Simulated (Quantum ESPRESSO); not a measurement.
# Bands by layer and vacuum level of bilayer T-MgI2, part 4 of 8

How far below the vacuum do the levels of bilayer T-MgI2 lie, and where along the normal do they sit?

Quantum ESPRESSO 7.5; DFT, PBEsol, plane waves, ultrasoft GBRV pseudopotentials, scalar-relativistic (the session's first sound run).

So far, gap on the k-mesh (eV): step 2 (the crystal that the slab is cut from: self-consistent run) 3.43.

### 5. Relaxing the atoms

System of this step: MgI2. The cell holds 6 atoms: 4 I and 2 Mg. Cell: a = 4.140 Å, b = 4.140 Å, c = 25.320 Å, α = 90.0°, β = 90.0°, γ = 120.0°. It derives from MgI2. How the cell was made: sheets cut from a layered crystal; 2 sheets. Regions: L1, 1 atom (1 I); L2, 1 atom (1 Mg); L3, 1 atom (1 I); rest, 3 atoms (2 I and 1 Mg). Vacuum lies along c.

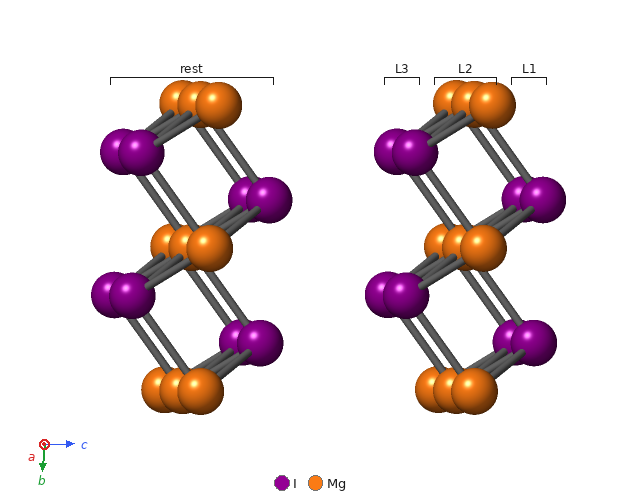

The cell of this step (iodine purple, magnesium orange). 2×2×1 cells are drawn. Some periodic images of atoms are drawn too.

The cut or typed positions aren't at rest, and spectra shift with geometry, so the relaxation comes first. A dispersion term is on, which sets the spacing of the sheets.

Input file relax.in:

```
&control
  calculation = 'relax'
  prefix = 'pes'
  outdir = './tmp'
  pseudo_dir = './pp'
  tprnfor = .true.
  nstep = 45
  forc_conv_thr = 0.00117
/
&system
  ibrav = 0
  nat = 6
  ntyp = 2
  ecutwfc = 40.0
  ecutrho = 200.0
  occupations = 'smearing'
  nbnd = 32
  smearing = 'fd'
  degauss = 0.00147
  vdw_corr = 'dft-d3'
  dftd3_version = 4
/
&electrons
  conv_thr = 3.6e-08
  mixing_beta = 0.3
  electron_maxstep = 120
  mixing_mode = 'local-TF'
/
&ions
/
ATOMIC_SPECIES
I 126.9045 i_pbesol_v1.uspp.F.UPF
Mg 24.3050 mg_pbesol_v1.4.uspp.F.UPF
CELL_PARAMETERS angstrom
 4.140000000 0.000000000 0.000000000
 -2.070000000 3.585345172 0.000000000
 0.000000000 0.000000000 25.320000000
ATOMIC_POSITIONS crystal
I 0.333333333 0.666666667 0.703791469
Mg 0.000000000 0.000000000 0.635860979
I 0.666666667 0.333333333 0.567930490
I 0.333333333 0.666666667 0.432069510
Mg 0.000000000 0.000000000 0.364139021
I 0.666666667 0.333333333 0.296208531
K_POINTS automatic
6 6 1 0 0 0
```

Command:

```sh
> OMP_NUM_THREADS=1 mpirun -n 4 pw.x -nk 4 -in relax.in > relax.out
```

The program printed:

```text
[banner, memory and clock lines left out]
Program PWSCF v.7.5 starts

          URL

     Message from routine setup:
     using ibrav=0 with symmetry is DISCOURAGED, use correct ibrav instead

     G-vector sticks info

     bravais-lattice index     =            0
     lattice parameter (alat)  =       7.8235  a.u.
     unit-cell volume          =    2536.2474 (a.u.)^3
     number of atoms/cell      =            6
     number of atomic types    =            2
     number of electrons       =        48.00
     number of Kohn-Sham states=           32
     kinetic-energy cutoff     =      40.0000  Ry
     charge density cutoff     =     200.0000  Ry
     scf convergence threshold =      3.6E-08
     mixing beta               =       0.3000
     number of iterations used =            8  local-TF  mixing
     energy convergence thresh.=      1.0E-04
     force convergence thresh. =      1.2E-03
     Exchange-correlation= SLA  PW   PSX  PSC
                           (   1   4  10   8   0   0   0)
     nstep                     =           45

     celldm(1)=   7.823466  celldm(2)=   0.000000  celldm(3)=   0.000000
     celldm(4)=   0.000000  celldm(5)=   0.000000  celldm(6)=   0.000000

     crystal axes: (cart. coord. in units of alat)
               a(1) = (   1.000000   0.000000   0.000000 )
               a(2) = (  -0.500000   0.866025   0.000000 )
               a(3) = (   0.000000   0.000000   6.115942 )

     reciprocal axes: (cart. coord. in units 2 pi/alat)
               b(1) = (  1.000000  0.577350 -0.000000 )
               b(2) = (  0.000000  1.154701  0.000000 )
               b(3) = (  0.000000 -0.000000  0.163507 )

     PseudoPot. # 1 for I  read from file:
     ./pp/i_pbesol_v1.uspp.F.UPF
     Pseudo is Ultrasoft + core correction, Zval =  7.0
     Generated by new atomic code, or converted to UPF format
     Using radial grid of  893 points,  6 beta functions with:
                l(1) =   0
                l(2) =   0
                l(3) =   1
                l(4) =   1
                l(5) =   2
                l(6) =   2
     Q(r) pseudized with  8 coefficients,  rinner =    1.500   1.500   1.500
                                                       1.500   1.500

     PseudoPot. # 2 for Mg read from file:
     ./pp/mg_pbesol_v1.4.uspp.F.UPF
     Pseudo is Ultrasoft, Zval = 10.0
     Generated by new atomic code, or converted to UPF format
     Using radial grid of  821 points,  7 beta functions with:
                l(1) =   0
                l(2) =   0
                l(3) =   0
                l(4) =   1
                l(5) =   1
                l(6) =   2
                l(7) =   2
     Q(r) pseudized with  8 coefficients,  rinner =    1.200   1.200   1.200
                                                       1.200   1.200

     atomic species   valence    mass     pseudopotential
     I                 7.00   126.90450     I ( 1.00)
     Mg               10.00    24.30500     Mg( 1.00)

     12 Sym. Ops., with inversion, found

   Cartesian axes

     site n.     atom                  positions (alat units)
         1        I      tau(   1) = (  -0.0000000   0.5773503   4.3043478  )
         2        Mg     tau(   2) = (   0.0000000   0.0000000   3.8888889  )
         3        I      tau(   3) = (   0.5000000   0.2886751   3.4734300  )
         4        I      tau(   4) = (  -0.0000000   0.5773503   2.6425121  )
         5        Mg     tau(   5) = (   0.0000000   0.0000000   2.2270531  )
         6        I      tau(   6) = (   0.5000000   0.2886751   1.8115942  )

     DFT-D3 Dispersion Correction (3-body terms):
       Reference C6 values for interpolation:

         atom   Coordination number   C6
         Mg         0.000          1366.75
         Mg         0.963           902.54
         Mg         1.950           351.12
         I          0.000           703.93
         I          0.997           717.00

       Values used:

         atom   Coordination number  R0_AB[au]  C6      C8
         I          3.546            3.532    717.00  65856.01
         Mg         5.898            3.292    351.12  31436.69
         I          3.776            3.532    717.00  65856.01
         I          3.776            3.532    717.00  65856.01
         Mg         5.898            3.292    351.12  31436.69
         I          3.546            3.532    717.00  65856.01

         Molecular C6 ( Ry / a.u.^6 ) =     20659.19

     number of k points=     7  Fermi-Dirac smearing, width (Ry)=  0.0015
                       cart. coord. in units 2pi/alat
        k(    1) = (   0.0000000   0.0000000   0.0000000), wk =   0.0555556
        k(    2) = (   0.0000000   0.1924501   0.0000000), wk =   0.3333333
        k(    3) = (   0.0000000   0.3849002   0.0000000), wk =   0.3333333
        k(    4) = (   0.0000000  -0.5773503   0.0000000), wk =   0.1666667
        k(    5) = (   0.1666667   0.2886751   0.0000000), wk =   0.3333333
        k(    6) = (   0.1666667   0.4811252   0.0000000), wk =   0.6666667
        k(    7) = (   0.3333333   0.5773503   0.0000000), wk =   0.1111111

     Dense  grid:   121277 G-vectors     FFT dimensions: (  36,  36, 216)

     Smooth grid:    86773 G-vectors     FFT dimensions: (  32,  32, 200)

     Check: negative core charge=   -0.000003

     Initial potential from superposition of free atoms

     starting charge      47.3991, renormalised to      48.0000

     negative rho (up, down):  4.854E-04 0.000E+00
     Starting wfcs are   26 randomized atomic wfcs +    6 random wfcs

     per-process dynamical memory:    95.7 Mb

     Self-consistent Calculation

     iteration #  1     ecut=    40.00 Ry     beta= 0.30
     Davidson diagonalization with overlap
     ethr =  1.00E-02,  avg # of iterations =  5.9

     Threshold (ethr) on eigenvalues was too large:
     Diagonalizing with lowered threshold

     Davidson diagonalization with overlap
     ethr =  2.79E-04,  avg # of iterations =  4.9

     negative rho (up, down):  1.168E-04 0.000E+00

     total energy              =    -511.36041348 Ry
     estimated scf accuracy    <       0.13382887 Ry

     iteration #  2     ecut=    40.00 Ry     beta= 0.30
     Davidson diagonalization with overlap
     ethr =  2.79E-04,  avg # of iterations =  1.1

     negative rho (up, down):  5.852E-07 0.000E+00

     total energy              =    -511.30151146 Ry
     estimated scf accuracy    <       0.09339486 Ry

     iteration #  3     ecut=    40.00 Ry     beta= 0.30
     Davidson diagonalization with overlap
     ethr =  1.95E-04,  avg # of iterations =  3.4

     negative rho (up, down):  1.377E-08 0.000E+00

[...]
k = 0.1667 0.4811 0.0000 ( 10844 PWs)   bands (ev):

[...]
k = 0.3333 0.5774 0.0000 ( 10884 PWs)   bands (ev):

[...]
the Fermi energy is     1.7500 ev

!    total energy              =    -511.31707515 Ry
[...]
smearing contrib. (-TS)   =      -0.00000000 Ry
     internal energy E=F+TS    =    -511.31707515 Ry

     The total energy is F=E-TS. E is the sum of the following terms:
     one-electron contribution =   -1334.69377327 Ry
     hartree contribution      =     667.26432072 Ry
     xc contribution           =    -224.91838446 Ry
     ewald contribution        =     381.13288153 Ry
     DFT-D3 Dispersion         =      -0.10211967 Ry

     convergence has been achieved in  11 iterations

[...]
Forces acting on atoms (cartesian axes, Ry/au):

[...]
atom    5 type  2   force =     0.00000000    0.00000000    0.00109905
     atom    6 type  1   force =     0.00000000    0.00000000   -0.00074645

     Total force =     0.004489     Total SCF correction =     0.000024
     Energy error            =      9.7E-05 Ry
     Gradient error          =      2.9E-03 Ry/Bohr

     number of scf cycles    =  12
     number of bfgs steps    =  11

     energy             old  =    -511.3169783559 Ry
     energy             new  =    -511.3170751531 Ry

     CASE: energy            _new < energy            _old

     new trust radius        =       0.0341240986 bohr
     new conv_thr            =       0.0000000004 Ry

ATOMIC_POSITIONS (crystal)
[...]
Mg              -0.0000000000       -0.0000000000        0.3659773407
I                0.6666666670        0.3333333330        0.3009688039

     XML data file
     NEW-OLD atomic charge density approx. for the potential

     Check: negative core charge=   -0.000003

[...]
per-process dynamical memory:   108.5 Mb

     Self-consistent Calculation

[...]
total energy              =    -511.31721979 Ry
     estimated scf accuracy    <       0.00000002 Ry

     iteration # 10     ecut=    40.00 Ry     beta= 0.30
     Davidson diagonalization with overlap
     ethr =  3.70E-11,  avg # of iterations =  2.0

[...]
total energy              =    -511.31721979 Ry
     estimated scf accuracy    <          2.0E-09 Ry

     iteration # 11     ecut=    40.00 Ry     beta= 0.30
     Davidson diagonalization with overlap
     ethr =  4.22E-12,  avg # of iterations =  2.4

[...]
total energy              =    -511.31721980 Ry
     estimated scf accuracy    <          1.0E-09 Ry

     iteration # 12     ecut=    40.00 Ry     beta= 0.30
     Davidson diagonalization with overlap
     ethr =  2.08E-12,  avg # of iterations =  2.1

     negative rho (up, down):  8.480E-05 0.000E+00

     total energy              =    -511.31721980 Ry
     estimated scf accuracy    <          5.3E-10 Ry

     iteration # 13     ecut=    40.00 Ry     beta= 0.30
     Davidson diagonalization with overlap
     ethr =  1.11E-12,  avg # of iterations =  1.9

     negative rho (up, down):  8.426E-05 0.000E+00

     End of self-consistent calculation

          k = 0.0000 0.0000 0.0000 ( 10807 PWs)   bands (ev):

[...]
k = 0.0000 0.1925 0.0000 ( 10779 PWs)   bands (ev):

[...]
k = 0.0000 0.3849 0.0000 ( 10836 PWs)   bands (ev):

[...]
k = 0.0000-0.5774 0.0000 ( 10870 PWs)   bands (ev):

[...]
k = 0.1667 0.2887 0.0000 ( 10802 PWs)   bands (ev):

[...]
k = 0.1667 0.4811 0.0000 ( 10844 PWs)   bands (ev):

   -75.9784 -75.9784 -42.9334 -42.9334 -42.9329 -42.9329 -42.9325 -42.9325
   -12.5828 -12.5455 -12.3869 -12.3537  -4.6589  -4.6013  -4.1279  -3.9183
    -3.2310  -3.1005  -2.8097  -2.6407  -2.2508  -2.0670  -1.8059  -1.7310
     3.0285   3.1510   4.5580   4.8946   5.0589   5.2080   5.4411   5.7701

          k = 0.3333 0.5774 0.0000 ( 10884 PWs)   bands (ev):

   -75.9784 -75.9784 -42.9333 -42.9333 -42.9333 -42.9333 -42.9325 -42.9325
   -12.4042 -12.4042 -12.3925 -12.3925  -4.5378  -4.4424  -3.9205  -3.9205
    -3.7053  -3.7053  -3.3301  -3.1578  -2.2113  -2.2113  -1.8404  -1.8404
     2.9860   3.5024   4.8916   4.8916   5.6888   5.6888   6.3373   6.7458

     the Fermi energy is     1.7505 ev

!    total energy              =    -511.31721980 Ry
     estimated scf accuracy    <          6.0E-11 Ry
     smearing contrib. (-TS)   =      -0.00000000 Ry
     internal energy E=F+TS    =    -511.31721980 Ry

     The total energy is F=E-TS. E is the sum of the following terms:
     one-electron contribution =   -1342.71509974 Ry
     hartree contribution      =     671.27593040 Ry
     xc contribution           =    -224.92250992 Ry
     ewald contribution        =     385.14685223 Ry
     DFT-D3 Dispersion         =      -0.10239278 Ry

     convergence has been achieved in  13 iterations

     negative rho (up, down):  8.426E-05 0.000E+00

     Forces acting on atoms (cartesian axes, Ry/au):

     atom    1 type  1   force =     0.00000000    0.00000000    0.00122512
     atom    2 type  2   force =     0.00000000    0.00000000   -0.00102919
     atom    3 type  1   force =    -0.00000000   -0.00000000   -0.00324296
     atom    4 type  1   force =     0.00000000    0.00000000    0.00324296
     atom    5 type  2   force =     0.00000000    0.00000000    0.00102919
     atom    6 type  1   force =     0.00000000    0.00000000   -0.00122512

     Total force =     0.005114     Total SCF correction =     0.000019
     Energy error            =      1.4E-04 Ry
     Gradient error          =      3.2E-03 Ry/Bohr

     number of scf cycles    =  13
     number of bfgs steps    =  12

     energy             old  =    -511.3170751531 Ry
     energy             new  =    -511.3172198003 Ry

     CASE: energy            _new < energy            _old

     new trust radius        =       0.0511861479 bohr
     new conv_thr            =       0.0000000005 Ry

ATOMIC_POSITIONS (crystal)
I                0.3333333330        0.6666666670        0.6979614274
Mg              -0.0000000000       -0.0000000000        0.6330599120
I                0.6666666670        0.3333333330        0.5681460397
I                0.3333333330        0.6666666670        0.4318539603
Mg              -0.0000000000       -0.0000000000        0.3669400880
I                0.6666666670        0.3333333330        0.3020385726

     XML data file
     NEW-OLD atomic charge density approx. for the potential

     Check: negative core charge=   -0.000003

     negative rho (up, down):  2.385E-04 0.000E+00

     per-process dynamical memory:   108.5 Mb

     Self-consistent Calculation

     iteration #  1     ecut=    40.00 Ry     beta= 0.30
     Davidson diagonalization with overlap
     ethr =  1.00E-06,  avg # of iterations =  7.4

     negative rho (up, down):  1.728E-04 0.000E+00

     total energy              =    -511.31745333 Ry
     estimated scf accuracy    <       0.00032862 Ry

     iteration #  2     ecut=    40.00 Ry     beta= 0.30
     Davidson diagonalization with overlap
     ethr =  6.85E-07,  avg # of iterations =  1.0

     negative rho (up, down):  8.827E-05 0.000E+00

     total energy              =    -511.31741346 Ry
     estimated scf accuracy    <       0.00025260 Ry

     iteration #  3     ecut=    40.00 Ry     beta= 0.30
     Davidson diagonalization with overlap
     ethr =  5.26E-07,  avg # of iterations =  1.9

     negative rho (up, down):  5.306E-05 0.000E+00

     total energy              =    -511.31743250 Ry
     estimated scf accuracy    <       0.00004516 Ry

     iteration #  4     ecut=    40.00 Ry     beta= 0.30
     Davidson diagonalization with overlap
     ethr =  9.41E-08,  avg # of iterations =  2.7

     negative rho (up, down):  2.191E-05 0.000E+00

     total energy              =    -511.31742694 Ry
     estimated scf accuracy    <
```

It took 7.9 min on 4 MPI ranks of Arm Neoverse V1, shared host.

The steps of the relaxation:

```tsv
step	energy less that of the first step (eV)	largest force (eV/Å)
1	0.0000	0.3234
2	-0.0071	0.2955
3	-0.0140	0.2637
4	-0.0228	0.2168
5	-0.0321	0.1456
6	-0.0382	0.0383
7	-0.0384	0.0355
8	-0.0386	0.0440
9	-0.0389	0.0505
10	-0.0394	0.0575
11	-0.0403	0.0654
12	-0.0416	0.0741
13	-0.0435	0.0834
14	-0.0464	0.0914
15	-0.0500	0.0924
16	-0.0529	0.0705
17	-0.0536	0.0555
18	-0.0544	0.0265
```

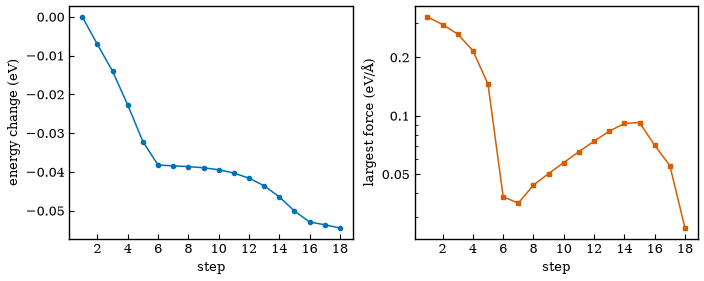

Energy and largest force along the relaxation.

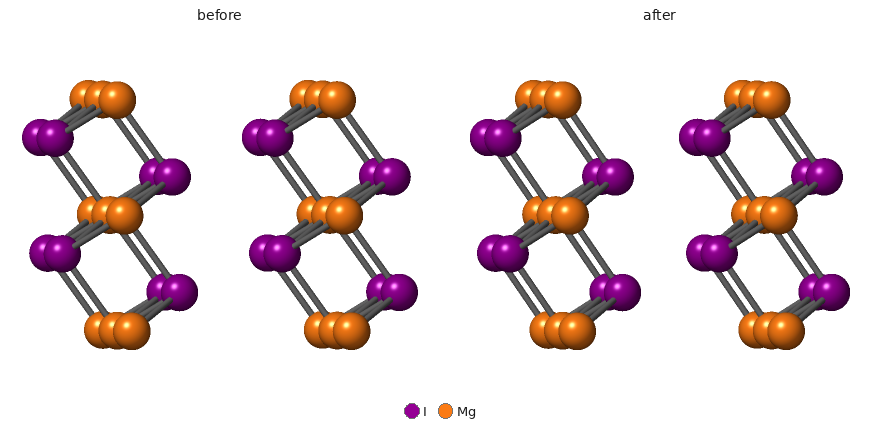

The structure before and after the relaxation, drawn at the same scale.

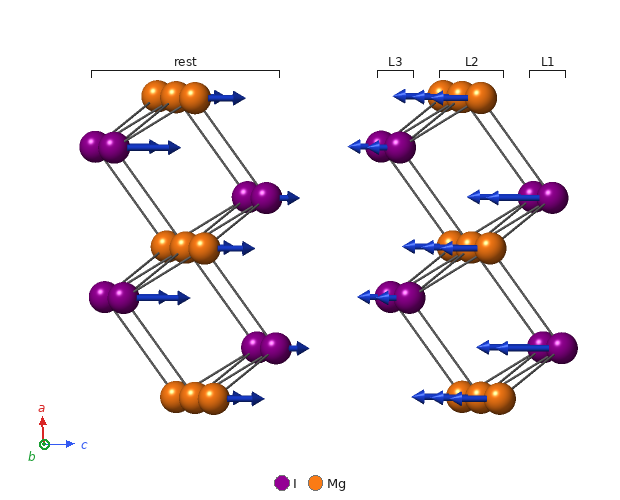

Displacements in the relaxation, exaggerated; the longest in the cell stands for 0.24 Å. 2×2×1 cells are drawn. Some periodic images of atoms are drawn too.

The atoms that moved most (Å):

```tsv
atom	dx	dy	dz	length
I1	0.000	0.000	-0.243	0.243
I6	0.000	0.000	0.243	0.243
Mg2	0.000	0.000	-0.170	0.170
Mg5	0.000	0.000	0.170	0.170
I4	0.000	0.000	0.093	0.093
I3	0.000	0.000	-0.093	0.093
```

Final coordinates:

```cif
data_structure
_symmetry_space_group_name_H-M 'P 1'
_symmetry_Int_Tables_number 1
_cell_length_a 4.1400
_cell_length_b 4.1400
_cell_length_c 25.3200
_cell_angle_alpha 90.000
_cell_angle_beta 90.000
_cell_angle_gamma 120.000
_cell_volume 375.83
loop_
_atom_site_label
_atom_site_type_symbol
_atom_site_fract_x
_atom_site_fract_y
_atom_site_fract_z
_atom_site_occupancy
I1 I 0.33333 0.66667 0.69419 1
Mg2 Mg 0.00000 0.00000 0.62913 1
I3 I 0.66667 0.33333 0.56424 1
I4 I 0.33333 0.66667 0.43576 1
Mg5 Mg 0.00000 0.00000 0.37087 1
I6 I 0.66667 0.33333 0.30581 1
```

This step gave:

```
free energy       : -6956.8361 eV
Fermi energy      : 1.726 eV
gap on the k-mesh : 3.610 eV
```

The relaxation ends 9.1 meV an atom lower, with a largest force of 0.026 eV/Å.

(Part 4 of 8 ends here.)

[Logs are printed without paths, hosts, clocks, repeated set-up lines and the standing remarks that a program may print on its own settings, such as how far it seeks lower states.]

[Hosts, paths, dates, database ids (printed as entryN), source tags and the programs' standing remarks are cut or masked in the printed files.]

[Maps of the electrostatic potential energy from the unnamed code leave out the sawtooth potential of an applied field or a dipole correction, so their vacuum need not be flat; work functions include it.]
